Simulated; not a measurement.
# NaGaSi2O6 (C2/c): V_Na, q = +1

One charge state (+1) of a vacancy in NaGaSi2O6 (C2/c), run in a cell of 40 host atoms with 1 Na taken out.

Method: plane-wave PAW DFT, PBEsol; relaxation and single points of a defect supercell at fixed charge in a uniform background.

### 1. The structure

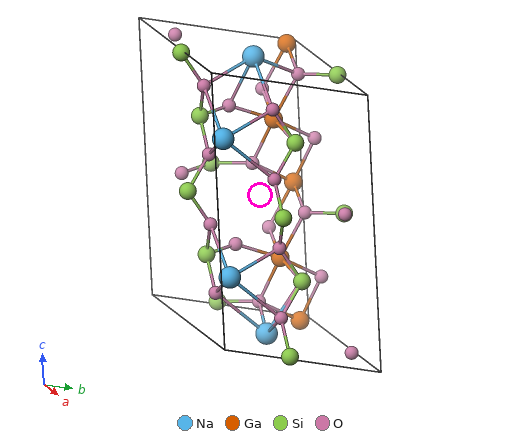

Start, viewed slightly off an axis; sodium blue, gallium orange, silicon green, oxygen pink. A ring marks the centre wherever it is empty. Bonds to atoms that aren't drawn are left out. Some periodic images of atoms are drawn too.

The cell holds 39 atoms: 3 Na, 4 Ga, 8 Si and 24 O. Cell: a = 6.483 Å, b = 6.483 Å, c = 10.578 Å, α = 103.0°, β = 103.0°, γ = 84.5°. It derives from NaGaSi2O6 (space group C2/c). Nearest the centre at fractional (0.300, 0.700, 0.625): O36 at 2.38 Å, O37 at 2.38 Å, O14 at 2.40 Å, O32 at 2.40 Å, O31 at 2.43 Å, O30 at 2.43 Å, O29 at 2.78 Å, O9 at 2.78 Å. The cell carries charge +1.

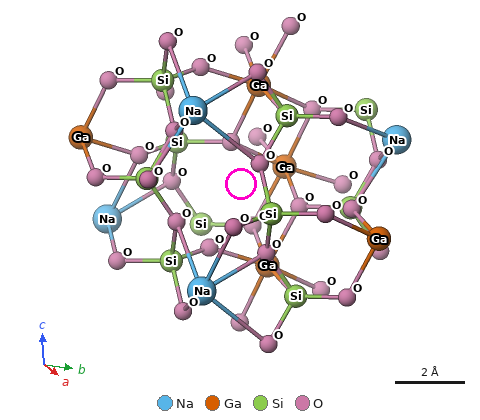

The atoms within 5 Å of the centre. A ring marks the centre wherever it is empty.

The host's dielectric constants go in as inputs: (3.09, 3.09, 3.12) for the electrons alone, principal values (7.90, 7.97, 8.48) with the ions, computed on the host (DFPT, PBEsol).

The cell's shortest repeat is 6.5 Å.

### 2. Relaxing the atoms, PBEsol

The atoms start from small random displacements, which break the site symmetry. Forces are taken at the zone centre alone. The cell holds 1 electron fewer than the neutral one, with a uniform background that keeps it neutral on the whole.

A first try with fixed occupations did not converge (60 cycles in all, 6.5 s). This run has a Fermi–Dirac width of 0.01 eV.

qp1.relax_smeared/input.yaml

```yaml
crystal:
  lattice:
    - [4.79943929, -4.35896813, 0.00807315]
    - [4.79943929, 4.35896813, 0.00807315]
    - [-3.23626607, 0.0, 10.07128262]
  atoms:
    - { symbol: Na, position: [0.30018337, 0.69981663, 0.125] }
    - { symbol: Na, position: [0.69981663, 0.30018337, 0.375] }
    - { symbol: Ga, position: [0.90211284, 0.09788716, 0.125] }
    - { symbol: Ga, position: [0.09788716, 0.90211284, 0.375] }
    - { symbol: Si, position: [0.19917918, 0.38228882, 0.3652136] }
    - { symbol: Si, position: [0.80082082, 0.61771118, 0.1347864] }
    - { symbol: Si, position: [0.61771118, 0.80082082, 0.3847864] }
    - { symbol: Si, position: [0.38228882, 0.19917918, 0.1152136] }
    - { symbol: O, position: [0.63681277, 0.6568296, 0.49683284] }
    - { symbol: O, position: [0.3431704, 0.36318723, 0.25316716] }
    - { symbol: O, position: [0.36318723, 0.3431704, 0.00316716] }
    - { symbol: O, position: [0.6568296, 0.63681277, 0.24683284] }
    - { symbol: O, position: [0.38170265, 0.90166666, 0.34878119] }
    - { symbol: O, position: [0.09833334, 0.61829735, 0.40121881] }
    - { symbol: O, position: [0.61829735, 0.09833334, 0.15121881] }
    - { symbol: O, position: [0.90166666, 0.38170265, 0.09878119] }
    - { symbol: O, position: [0.96745061, 0.81010231, 0.18320698] }
    - { symbol: O, position: [0.18989769, 0.03254939, 0.06679302] }
    - { symbol: O, position: [0.03254939, 0.18989769, 0.31679302] }
    - { symbol: O, position: [0.81010231, 0.96745061, 0.43320698] }
    - { symbol: Na, position: [0.69981663, 0.30018337, 0.875] }
    - { symbol: Ga, position: [0.90211284, 0.09788716, 0.625] }
    - { symbol: Ga, position: [0.09788716, 0.90211284, 0.875] }
    - { symbol: Si, position: [0.19917918, 0.38228882, 0.8652136] }
    - { symbol: Si, position: [0.80082082, 0.61771118, 0.6347864] }
    - { symbol: Si, position: [0.61771118, 0.80082082, 0.8847864] }
    - { symbol: Si, position: [0.38228882, 0.19917918, 0.6152136] }
    - { symbol: O, position: [0.63681277, 0.6568296, 0.99683284] }
    - { symbol: O, position: [0.3431704, 0.36318723, 0.75316716] }
    - { symbol: O, position: [0.36318723, 0.3431704, 0.50316716] }
    - { symbol: O, position: [0.6568296, 0.63681277, 0.74683284] }
    - { symbol: O, position: [0.38170265, 0.90166666, 0.84878119] }
    - { symbol: O, position: [0.09833334, 0.61829735, 0.90121881] }
    - { symbol: O, position: [0.61829735, 0.09833334, 0.65121881] }
    - { symbol: O, position: [0.90166666, 0.38170265, 0.59878119] }
    - { symbol: O, position: [0.96745061, 0.81010231, 0.68320698] }
    - { symbol: O, position: [0.18989769, 0.03254939, 0.56679302] }
    - { symbol: O, position: [0.03254939, 0.18989769, 0.81679302] }
    - { symbol: O, position: [0.81010231, 0.96745061, 0.93320698] }
  host:
    repeats: [1, 1, 2]
    atoms:
      - { symbol: Na, position: [0.30018337, 0.69981663, 0.25] }
      - { symbol: Na, position: [0.69981663, 0.30018337, 0.75] }
      # ... 18 more atoms of the perfect host
total_charge: 1
basis:
  ecutwfc: 420
  xc_grid: 2
hamiltonian:
  xc: pbesol
  pseudopotentials: { kind: paw, paw: { folder: soft_1 }, xc_functional: pbe }
kpoints:
  mp_grid: { grid: [1, 1, 1] }
scf:
  occupations: { method: fermi_dirac, width: 0.01 }
  max_iter: 60
output:
  forces: true
  charged_corrections:
    epsilon: [3.09, 3.09, 3.12]
    static_epsilon: [[8.29, 0.0, -0.27], [0.0, 7.97, 0.0], [-0.27, 0.0, 8.09]]
    defect_position: [0.300183, 0.699817, 0.625]
relax:
  f_tol: 0.02
  max_steps: 80
  random_displacement: { seed: 9091 }
checkpoint:
  write: "../qp1.relax_smeared.run"
  compress: false
  write_wavefunctions: true
  write_every: 100000
```

Started as:

```
dft run input.yaml --threads 4 --pin off --max-ram 15073MiB --backend cpu --events-out ev --progress --plain --runs-dir out
```

Numbers of over 12 decimals in the logs are rounded to 6 here.

Output:

```text
[... repeated set-up lines and file paths are left out, and long positions are rounded to six places ...]
Engine: dft, aarch64-unknown-linux-gnu
Pseudopotentials: kind: paw
Pseudopotential: Na, paw, valence charge 9, recommended cutoff 420 eV (normal), soft_1/Na.paw
Pseudopotential: Ga, paw, valence charge 13, recommended cutoff 420 eV (normal), soft_1/Ga.paw
Pseudopotential: Si, paw, valence charge 4, recommended cutoff 420 eV (normal), soft_1/Si.paw
Pseudopotential: O, paw, valence charge 6, recommended cutoff 420 eV (normal), soft_1/O.paw
Functional definition: PBEsol
  exchange = pbesol_x
  correlation = pbesol_c
Crystal: 39 atoms, lattice volume = 421.622 Å³
Basis set: ecut = 420 eV, 8229 PW (Γ), exchange–correlation on 90×90×144 points (8 copies of the dense FFT grid, shifted against one another)
Bands: 166, of which v1, the nominal top of the filled ones, is band 127 counted from 1 (126 counted from 0)
Symmetry: 1 space group operations
k-points: 1
Non-local potential: Na, projectors of the file, l = 0: 3, l = 1: 2, l = 2: 1
Non-local potential: Ga, projectors of the file, l = 0: 2, l = 1: 2, l = 2: 3, l = 3: 1
Non-local potential: Si, projectors of the file, l = 0: 2, l = 1: 2, l = 2: 1
Non-local potential: O, projectors of the file, l = 0: 2, l = 1: 2, l = 2: 1
PAW form: soft (Blöchl's): semilocal exchange-correlation on the pseudo side does not see the compensation charge
PAW frozen core: Na, regenerated for the run's functional, and the local potential with it (the file was generated under x = pbe(κ = 0.804, μ = 0.219515), c = pbe(β = 0.066725))
PAW frozen core: Ga, regenerated for the run's functional, and the local potential with it (the file was generated under x = pbe(κ = 0.804, μ = 0.219515), c = pbe(β = 0.066725))
PAW frozen core: Si, regenerated for the run's functional, and the local potential with it (the file was generated under x = pbe(κ = 0.804, μ = 0.219515), c = pbe(β = 0.066725))
PAW frozen core: O, regenerated for the run's functional, and the local potential with it (the file was generated under x = pbe(κ = 0.804, μ = 0.219515), c = pbe(β = 0.066725))
PAW one-centre angular grid: Na, 110 points (default); XC on 64 Gauss nodes
PAW one-centre angular grid: Ga, 590 points (default); XC on 64 Gauss nodes
PAW one-centre angular grid: Si, 110 points (default); XC on 64 Gauss nodes
PAW one-centre angular grid: O, 110 points (default); XC on 64 Gauss nodes
Initial density: superposition of atomic densities (chi_scale 0.1, normalization cell, long waves kept (reshape's long-wave potential 0.55 eV rms))
Initial wavefunctions: pseudopotential atomic-orbital guess
Functional: x = pbesol(κ = 0.804, μ = 0.123457), c = pbesol(β = 0.046)
SCF iter   1: F=—  HF=-37890.688301 eV  |F-HF|=—  |Δ(HF+E_count)|=         —  Δρ=1.29e-1  dr2=6.32e1  ethr=3.10e-3  ⟨swp⟩=6.0  Hψ=711  notcnv=0  defer=7
preconditioner: auto → LDOS  [insulator: Δε(μ)=0.078 eV  Ē_g=19.508 eV  σ=0.010 eV  W_gap=0.96  n_scr=124 (ndim 8)  ℏωp=28.5 eV  f_vac=0.013  D(μ)=7.77/eV (n_scr^D=38)  ε∞_Penn≈3.1  β→1.0]
SCF iter   2: F=—  HF=-37895.373001 eV  |F-HF|=—  |Δ(HF+E_count)|=    4.68e0  Δρ=1.47e-1  dr2=9.62e1  ethr=3.10e-3  ⟨swp⟩=5.0  Hψ=456  notcnv=0  defer=30
SCF iter   3: F=—  HF=-37874.190637 eV  |F-HF|=—  |Δ(HF+E_count)|=    2.12e1  Δρ=6.86e-2  dr2=2.45e1  ethr=3.10e-3  ⟨swp⟩=4.0  Hψ=431  notcnv=0  defer=31
SCF iter   4: F=—  HF=-37871.668834 eV  |F-HF|=—  |Δ(HF+E_count)|=    2.52e0  Δρ=4.06e-2  dr2=9.05e0  ethr=3.10e-3  ⟨swp⟩=3.0  Hψ=308  notcnv=0  defer=34
SCF iter   5: F=—  HF=-37870.477084 eV  |F-HF|=—  |Δ(HF+E_count)|=    1.19e0  Δρ=2.31e-2  dr2=2.58e0  ethr=3.10e-3  ⟨swp⟩=2.0  Hψ=233  notcnv=0  defer=34
SCF iter   6: F=—  HF=-37870.305531 eV  |F-HF|=—  |Δ(HF+E_count)|=   1.72e-1  Δρ=1.74e-2  dr2=1.94e0  ethr=1.02e-3  ⟨swp⟩=2.0  Hψ=194  notcnv=0  defer=34
SCF iter   7: F=—  HF=-37870.196078 eV  |F-HF|=—  |Δ(HF+E_count)|=   1.09e-1  Δρ=1.60e-2  dr2=1.47e0  ethr=7.64e-4  ⟨swp⟩=2.0  Hψ=136  notcnv=0  defer=34
SCF iter   8: F=—  HF=-37870.166605 eV  |F-HF|=—  |Δ(HF+E_count)|=   2.95e-2  Δρ=1.19e-2  dr2=6.80e-1  ethr=5.79e-4  ⟨swp⟩=1.0  Hψ=132  notcnv=0  defer=34
SCF iter   9: F=—  HF=-37870.137686 eV  |F-HF|=—  |Δ(HF+E_count)|=   2.89e-2  Δρ=5.24e-3  dr2=1.49e-1  ethr=2.68e-4  ⟨swp⟩=1.0  Hψ=132  notcnv=0  defer=34
SCF iter  10: F=—  HF=-37870.133688 eV  |F-HF|=—  |Δ(HF+E_count)|=   4.00e-3  Δρ=4.92e-3  dr2=1.23e-1  ethr=5.86e-5  ⟨swp⟩=2.0  Hψ=136  notcnv=0  defer=34
SCF iter  11: F=—  HF=-37870.130572 eV  |F-HF|=—  |Δ(HF+E_count)|=   3.12e-3  Δρ=2.59e-3  dr2=3.64e-2  ethr=4.83e-5  ⟨swp⟩=1.0  Hψ=191  notcnv=0  defer=34
SCF iter  12: F=—  HF=-37870.129652 eV  |F-HF|=—  |Δ(HF+E_count)|=   9.20e-4  Δρ=2.32e-3  dr2=3.36e-2  ethr=1.43e-5  ⟨swp⟩=1.0  Hψ=132  notcnv=0  defer=34
SCF iter  13: F=—  HF=-37870.128644 eV  |F-HF|=—  |Δ(HF+E_count)|=   1.01e-3  Δρ=1.93e-3  dr2=1.98e-2  ethr=1.32e-5  ⟨swp⟩=1.0  Hψ=132  notcnv=0  defer=34
SCF iter  14: F=—  HF=-37870.127457 eV  |F-HF|=—  |Δ(HF+E_count)|=   1.19e-3  Δρ=1.61e-3  dr2=1.56e-2  ethr=7.81e-6  ⟨swp⟩=2.0  Hψ=133  notcnv=0  defer=34
SCF iter  15: F=—  HF=-37870.126888 eV  |F-HF|=—  |Δ(HF+E_count)|=   5.69e-4  Δρ=7.55e-4  dr2=3.09e-3  ethr=6.15e-6  ⟨swp⟩=1.0  Hψ=132  notcnv=0  defer=34
SCF iter  16: F=—  HF=-37870.126932 eV  |F-HF|=—  |Δ(HF+E_count)|=   4.39e-5  Δρ=4.06e-4  dr2=8.90e-4  ethr=1.22e-6  ⟨swp⟩=1.0  Hψ=132  notcnv=0  defer=34
SCF iter  17: F=—  HF=-37870.126887 eV  |F-HF|=—  |Δ(HF+E_count)|=   4.50e-5  Δρ=2.95e-4  dr2=5.20e-4  ethr=3.50e-7  ⟨swp⟩=1.0  Hψ=132  notcnv=0  defer=34
SCF iter  18: F=—  HF=-37870.126845 eV  |F-HF|=—  |Δ(HF+E_count)|=   4.15e-5  Δρ=1.89e-4  dr2=1.81e-4  ethr=2.05e-7  ⟨swp⟩=1.0  Hψ=132  notcnv=0  defer=34
SCF iter  19: F=—  HF=-37870.126828 eV  |F-HF|=—  |Δ(HF+E_count)|=   1.69e-5  Δρ=1.36e-4  dr2=9.85e-5  ethr=7.12e-8  ⟨swp⟩=1.0  Hψ=132  notcnv=0  defer=34
SCF iter  20: F=—  HF=-37870.126822 eV  |F-HF|=—  |Δ(HF+E_count)|=   6.25e-6  Δρ=6.81e-5  dr2=2.71e-5  ethr=3.88e-8  ⟨swp⟩=1.0  Hψ=132  notcnv=0  defer=34
SCF iter  21: F=—  HF=-37870.126820 eV  |F-HF|=—  |Δ(HF+E_count)|=   1.77e-6  Δρ=4.48e-5  dr2=1.11e-5  ethr=1.07e-8  ⟨swp⟩=2.0  Hψ=133  notcnv=0  defer=34
SCF iter  22: F=-37870.126815 eV  HF=-37870.126820 eV  |F-HF|=4.90e-6  |Δ(HF+E_count)|=   6.58e-7  Δρ=3.09e-5  dr2=5.44e-6  ethr=3.94e-9  ⟨swp⟩=3.0  Hψ=389  notcnv=0
SCF 1 converged in 22 iterations: F = -37870.126815 eV  dr2 = 5.44e-6
  greatest PAW one-centre occupation: 0.999 electrons in one spin orbital (limit 2), on the Na atom at site 0 (counted from 0), in its partial waves of l = 0
[...]
SCF iter  14: F=—  HF=-37871.906944 eV  |F-HF|=—  |Δ(HF+E_count)|=   5.12e-8  Δρ=8.68e-6  dr2=4.08e-7  ethr=4.50e-10  ⟨swp⟩=1.0  Hψ=132  notcnv=0  defer=34
SCF iter  15: F=—  HF=-37871.906944 eV  |F-HF|=—  |Δ(HF+E_count)|=   2.41e-8  Δρ=6.90e-6  dr2=2.43e-7  ethr=1.61e-10  ⟨swp⟩=1.0  Hψ=132  notcnv=0  defer=34
SCF iter  16: F=—  HF=-37871.906944 eV  |F-HF|=—  |Δ(HF+E_count)|=   1.49e-8  Δρ=5.69e-6  dr2=1.62e-7  ethr=9.57e-11  ⟨swp⟩=1.0  Hψ=132  notcnv=0  defer=34
SCF iter  17: F=-37871.906944 eV  HF=-37871.906944 eV  |F-HF|=7.49e-8  |Δ(HF+E_count)|=   1.17e-8  Δρ=3.94e-6  dr2=8.42e-8  ethr=3.94e-11  ⟨swp⟩=3.0  Hψ=473  notcnv=0
SCF 6 converged in 17 iterations: F = -37871.906944 eV  dr2 = 8.42e-8
relax step   6: F+E_penalty+E_count = -37871.90694351 eV  Δ(F+E_penalty+E_count) = -4.448e-4 eV  max|allowed force component| = 8.748e-3 eV/Å  Δτ_max = 0.0067 Å  (17 SCF iters, accepted)
NSCF: frozen V_eff on 1 k-points
the band table was solved once a step of the walk had ended and its energy, with any forces and stress, was formed, with the checks that follow a solve (769 applications of the Hamiltonian). They found nothing against the state; [...]
SCF converged after 17 iterations
Free energy (F): -37871.906944 eV
Harris-Foulkes:  -37871.906944 eV  (|F-HF|=7.49e-8)
Internal energy: -37871.877804 eV  (E = F + TS)
E sigma→0 (E₀):  -37871.892374 eV
Entropy (-TS):   -0.029139 eV (-0.747 meV/atom)
Fermi energy:    4.970582 eV
--- Per-component energies (eV) ---
  E_band       = -1105.168207
  E_kinetic    = 5224.198789
  E_local      = -20650.160667  (includes V_loc(G=0)·N_el)
  E_nonlocal   = 1940.785020
  E_hartree    = 9190.608712
  E_xc         = -2500.867253
  E_vxc        = -2922.660711  (∫ρ·V_xc dr)
  E_paw        = -16472.165777  (= ΣΔE_a)
  E_vpaw       = -3078.568731  (= ΣTr[D̂ρ^β])
  E_aug_tail   = 0.018647  (compensation charges beyond the density's cutoff)
  E_ewald      = -14609.010668
  E_core_change = 4.715393  (= ΣΔE_core)
  E_smearing   = -0.029139  (= −TS)
  E_closure    = 0.000000  (closes the sum)
  E_deformation_potential = 14.881357  (in the stress; not in F)
  Σ components = -37871.906944   (vs F -37871.906944, Δ=0.00e0)
--- Forces (eV/Å), atoms counted from 1 ---
  atom   1  Na     0.00063669     0.00113732     0.00059354
  atom   2  Na    -0.00060471    -0.00054407    -0.00390243
  atom   3  Ga    -0.00065746    -0.00155835     0.00178950
  atom   4  Ga     0.00059253    -0.00243491     0.00187332
  atom   5  Si     0.00351275    -0.00281615     0.00145903
  atom   6  Si     0.00189965     0.00875024     0.00517917
  atom   7  Si    -0.00378991     0.00116784    -0.00286216
  atom   8  Si    -0.00072920     0.00852278    -0.00314061
  atom   9  O      0.00092317    -0.00090511     0.00151818
  atom  10  O      0.00027047    -0.00149199    -0.00246523
  atom  11  O     -0.00288504     0.00052634     0.00244444
  atom  12  O      0.00229350     0.00049704    -0.00324002
  atom  13  O     -0.00164506     0.00104803    -0.00017641
  atom  14  O      0.00135123    -0.00234935    -0.00153813
  atom  15  O     -0.00107939    -0.00232188    -0.00127027
  atom  16  O     -0.00012365    -0.00359671     0.00122524
  atom  17  O      0.00020397    -0.00013473    -0.00033961
  atom  18  O      0.00024290    -0.00133432     0.00141343
  atom  19  O     -0.00166329     0.00348130     0.00031882
  atom  20  O      0.00397479    -0.00233926     0.00027664
  atom  21  Na    -0.00021371    -0.00005733     0.00156736
  atom  22  Ga     0.00022273     0.00178643    -0.00010167
  atom  23  Ga     0.00012757    -0.00223747    -0.00411468
  atom  24  Si     0.00460709     0.00202147     0.00099364
  atom  25  Si    -0.00084555    -0.00151176    -0.00609359
  atom  26  Si    -0.00460538    -0.00451922    -0.00462468
  atom  27  Si     0.00018508    -0.00180817     0.00417043
  atom  28  O      0.00080839    -0.00062725     0.00460320
  atom  29  O     -0.00110748    -0.00077283    -0.00052465
  atom  30  O      0.00153478     0.00141085    -0.00291634
  atom  31  O     -0.00136380     0.00192115     0.00478735
  atom  32  O     -0.00160722    -0.00107527     0.00122337
  atom  33  O      0.00051680     0.00092014    -0.00150173
  atom  34  O      0.00205558    -0.00098627     0.00135017
  atom  35  O     -0.00334950    -0.00061862    -0.00008738
  atom  36  O      0.00372836     0.00004449     0.00263011
  atom  37  O     -0.00266847     0.00072761    -0.00070048
  atom  38  O     -0.00282559    -0.00135149    -0.00031572
  atom  39  O      0.00204345     0.00350850     0.00047471
  max |Σ_I F_I| component: 7.90e-5 eV/Å
--- Charged-cell corrections in eV (Makov–Payne, q = +1.000 e, ε = [[8.290, 0.000, -0.270], [0.000, 7.970, 0.000], [-0.270, 0.000, 8.090]]) ---
  F (periodic)     = -37871.906944  (uncorrected; the corrections below are reported, never added to it)
  E_corr1          = +0.311193  (monopole, q²α_M/2ε̄L, of the cell on which ε is isotropic)
  F Makov-Payne    = -37871.595751  (F + E_corr1; no measured alignment; for a localised charge, not one spread in a band: unchecked)
  no potential alignment in this run, which stands beside a crystal: run the host's input off dft write-host-input, and read the two finished runs by dft place-levels (neither reads a slab, a wire or a sheet, whose cell leaves a vacuum)
--- Band table (eV) ---
  k-point 0: bands = ["-42.8744", "-42.8744", "-42.8633", "-15.0340", [... 158 left out ...] "16.7379", "16.7879", "16.8921", "16.9840"]
--- Relaxed structure (6 steps of the walk, 6 accepted, 0 SCFs on fresh bases) ---
  F+E_penalty+E_count = -37871.90694351 eV   max|allowed force component| = 8.748e-3 eV/Å
  atoms:
    - { symbol: Na, position: [0.298423, 0.699041, 0.125180] }
    - { symbol: Na, position: [0.699446, 0.298133, 0.375811] }
    - { symbol: Ga, position: [0.903594, 0.093975, 0.125161] }
    - { symbol: Ga, position: [0.097572, 0.903123, 0.377896] }
    - { symbol: Si, position: [0.198471, 0.379941, 0.362924] }
    - { symbol: Si, position: [0.801054, 0.617977, 0.138017] }
    - { symbol: Si, position: [0.618106, 0.800102, 0.386913] }
    - { symbol: Si, position: [0.379604, 0.196463, 0.112322] }
    - { symbol: O, position: [0.642747, 0.650416, 0.495194] }
    - { symbol: O, position: [0.345038, 0.358153, 0.252020] }
    - { symbol: O, position: [0.357686, 0.346317, 0.003600] }
    - { symbol: O, position: [0.651220, 0.639946, 0.246756] }
    - { symbol: O, position: [0.380984, 0.900026, 0.353065] }
    - { symbol: O, position: [0.085664, 0.612934, 0.386986] }
    - { symbol: O, position: [0.616672, 0.096802, 0.147414] }
    - { symbol: O, position: [0.900734, 0.380917, 0.102938] }
    - { symbol: O, position: [0.967383, 0.810577, 0.184810] }
    - { symbol: O, position: [0.186968, 0.030178, 0.065526] }
    - { symbol: O, position: [0.032259, 0.187002, 0.315611] }
    - { symbol: O, position: [0.809654, 0.967150, 0.433978] }
    - { symbol: Na, position: [0.699500, 0.298146, 0.874590] }
    - { symbol: Ga, position: [0.909205, 0.088396, 0.625183] }
    - { symbol: Ga, position: [0.094461, 0.899958, 0.872466] }
    - { symbol: Si, position: [0.197505, 0.379448, 0.863460] }
    - { symbol: Si, position: [0.793165, 0.620978, 0.637749] }
    - { symbol: Si, position: [0.617626, 0.799090, 0.887420] }
    - { symbol: Si, position: [0.376598, 0.204435, 0.612605] }
    - { symbol: O, position: [0.639400, 0.652477, 0.998295] }
    - { symbol: O, position: [0.347158, 0.354831, 0.755160] }
    - { symbol: O, position: [0.360269, 0.347244, 0.501104] }
    - { symbol: O, position: [0.650334, 0.637292, 0.749233] }
    - { symbol: O, position: [0.384641, 0.911892, 0.863367] }
    - { symbol: O, position: [0.097603, 0.616578, 0.897334] }
    - { symbol: O, position: [0.616536, 0.105536, 0.642755] }
    - { symbol: O, position: [0.892122, 0.381063, 0.607583] }
    - { symbol: O, position: [0.957575, 0.814199, 0.686109] }
    - { symbol: O, position: [0.183392, 0.039991, 0.564241] }
    - { symbol: O, position: [0.030449, 0.187904, 0.816389] }
    - { symbol: O, position: [0.810564, 0.965294, 0.934723] }
```

Wall time 22 s (4 threads of Arm Neoverse V1, shared host); peak memory 0.59 GiB.

(Continued in part 2 of 2.)

[Logs are printed without paths, hosts, clocks, repeated set-up lines and the standing remarks that a program may print on its own settings, such as how far it seeks lower states.]

[Hosts, paths, dates, database ids (printed as entryN), source tags and the programs' standing remarks are cut or masked in the printed files.]

[A defect's name tells the site on which it was built; relaxed atoms can leave that site.]

[For some hosts the program warned that the k-mesh of the response run may be too coarse for force constants and the static dielectric constant; such warnings are not shown here.]
